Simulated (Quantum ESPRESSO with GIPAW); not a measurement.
# Reading a static ¹⁹F powder pattern: MgF₂

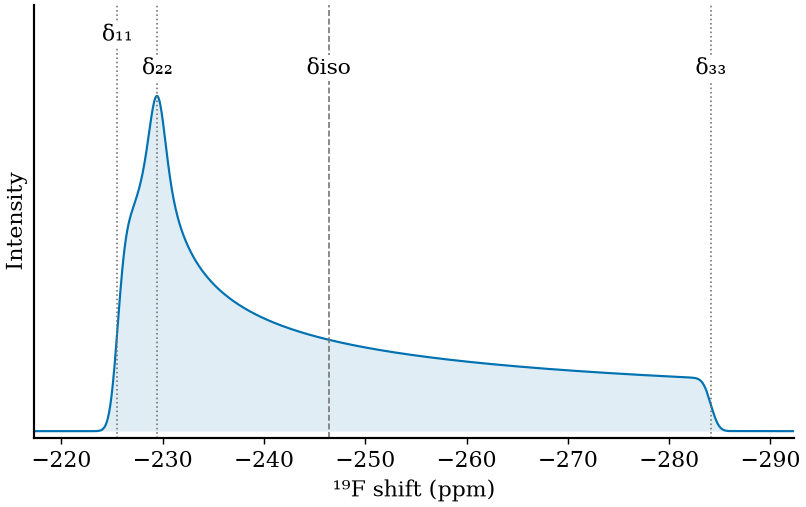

MgF₂ in the orthorhombic space group Imma. GIPAW with PBEsol, as programmed for Quantum ESPRESSO, gave the shielding tensors, after the atoms had been relaxed in the given cell. A straight line, fitted to 13 measured shifts of other solids with a scatter of 7.0 ppm, turns shielding into shift; the zero is CFCl₃. The plot shows what one of the F sites, F(1), would give in a powder that doesn't spin, from the shielding tensor alone; couplings to other nuclei are left out, and 1.5 ppm of broadening is added. The tensor is scaled by the slope of the line, as the shift is.

F(1) has two Mg at 1.89 Å. The pattern's two ends give δ₁₁ = −225.5 ppm and δ₃₃ = −284.1 ppm, its peak δ₂₂ = −229.5 ppm. The span is 58.6 ppm and the skew 0.86. Fast spinning at the magic angle would gather all this into one line at the mean, −246.4 ppm. MgF₂ normally takes another structure (P4₂/mnm).

Values given without a source come from calculations.

Measured cost of this study's runs, whether or not they are used above (PBEsol, MgF2, 6 atoms, k-mesh 5×5×5, cutoff 65 Ry), all on 4 MPI ranks of Arm Neoverse V1, shared host:

| program | run | wall time |
| --- | --- | --- |
| Quantum ESPRESSO's pw.x | SCF | 37 s |
| Quantum ESPRESSO's gipaw.x | NMR shieldings | 14 min |

Each time is that of one step. Some steps read the files of earlier runs, which need not all be listed here.

[This study's Quantum ESPRESSO runs used a patched development version (8.0dev).]
